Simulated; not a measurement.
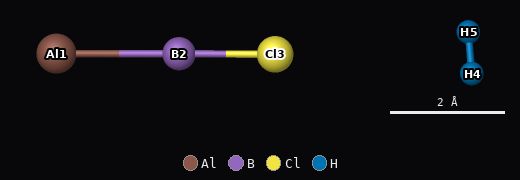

*The structure (ball-and-stick view, seen at a tilt; atoms are numbered from 1 in the order of the input). Sticks mark near contacts.*

Bond lengths as drawn: Al–B 2.17 Å, B–Cl 1.70 Å and H–H 0.75 Å.

**Single-point calculation of AlBH$_{2}$Cl**

AlBH$_{2}$Cl, multiplicity 2, computed with UKS wB97M-V/def2-TZVPP.

The geometry comes from this level: PBE0-D4/def2-TZVP.

**Input file**
```yaml
crystal:
  periodic: [false, false, false]
  atoms:
    - {symbol: Al, position_ang: [3.003881, -2.046594, 2.052937]}
    - {symbol: B, position_ang: [1.484449, -0.978653, 0.934337]}
    - {symbol: Cl, position_ang: [0.288231, -0.148864, 0.056378]}
    - {symbol: H, position_ang: [-2.404034, 1.238036, -1.673063]}
    - {symbol: H, position_ang: [-2.205236, 1.822513, -1.253504]}
basis:
  gaussian: {orbitals: def2-TZVPP}
magnetization: {spin_polarized: true, initial_magnetization: 1}
hamiltonian: {xc: {name: wB97M-V}}
```

Run on 2 threads of Arm Neoverse V1, 23 GiB of memory available, shared host.

Launched with:
```bash
dft run in.yaml --threads 2 --pin off --events-out ev --progress --plain --max-ram 4352MiB
```

**The program's output**
```
Functional definition: wB97M-V
  name "wB97M-V"
  cite "Mardirossian & Head-Gordon, J. Chem. Phys. 144, 214110 (2016) doi:10.1063/1.4952647"
  cite "Becke, J. Chem. Phys. 107, 8554 (1997) doi:10.1063/1.475007"
  cite "Vydrov & Van Voorhis, J. Chem. Phys. 133, 244103 (2010) doi:10.1063/1.3521275"
  # Of w^i u^j: cxij and so on, Table III.
  parameter omega = 0.3/bohr
  parameter cx = 0.15
  parameter cx01 = 1.007
  parameter cx10 = 0.259
  parameter css00 = 0.443
  parameter css04 = -1.437
  parameter css10 = -4.535
  parameter css20 = -3.390
  parameter css43 = 4.278
  parameter cos00 = 1.000
  parameter cos10 = 1.358
  parameter cos20 = 2.924
  parameter cos21 = -8.812
  parameter cos60 = -1.390
  parameter cos61 = 9.142
  parameter b = 6.0
  parameter c = 0.01
  gx(w, u) = 1 - cx + cx01*u + cx10*w
  gss(w, u) = css00 + css04*u^4 + css10*w + css20*w^2 + css43*w^4*u^3
  gos(w, u) = cos00 + cos10*w + (cos20 + cos21*u)*w^2 + (cos60 + cos61*u)*w^6
  exchange = spin_sum(e_x_unif_sr(omega)*gx(b97_w, b97_u_x)) + cx*exact_x_sr(omega) + exact_x_lr(omega)
  correlation = spin_sum(e_c_pw_mod_same_spin*gss(b97_w, b97_u_same))
      + integral(e_c_pw_mod_opposite_spin*gos(b97_w_opposite, b97_u_opposite)) + vv10(b, c)
869 factors; their error is unknown
192 factors; integrals over basis functions are off by at most 3.9e-5 eV
mean field evaluation 1: about -19824.1304 eV, gradient 7.7e0 eV
mean field evaluation 2: about -19824.5747 eV, gradient 3.9e0 eV
mean field evaluation 4: about -19824.6753 eV, gradient 4.0e-1 eV
mean field evaluation 8: about -19824.6879 eV, gradient 4.9e-2 eV
mean field evaluation 16: about -19824.7070 eV, gradient 8.6e-4 eV
mean field evaluation 32: about -19824.7071 eV, gradient 1.6e-3 eV
mean field evaluation 64: about -19824.5640 eV, gradient 1.3e0 eV
mean field -19824.70712205 eV, -728.5445490663 hartree, gradient 5.6e-6 eV, S^2 0.752105; 4 other end points of the search recorded, 0 dependent functions left out
reference -19824.70716928 eV, -728.5445508020 hartree; 19, 18 occupied and 124, 125 virtual orbitals, 869 factors
Total energy: -19824.70716928 eV, -728.5445508020 hartree
```

**Summary**

| quantity | value |
| --- | --- |
| outcome | converged |
| total energy | −19824.7072 eV |
| ⟨S²⟩ | 0.752 |
| SCF solution under orbital rotations | stable |
| wall time | 56 s (CPU time 1.8 min) |
| peak memory | 0.54 GiB |
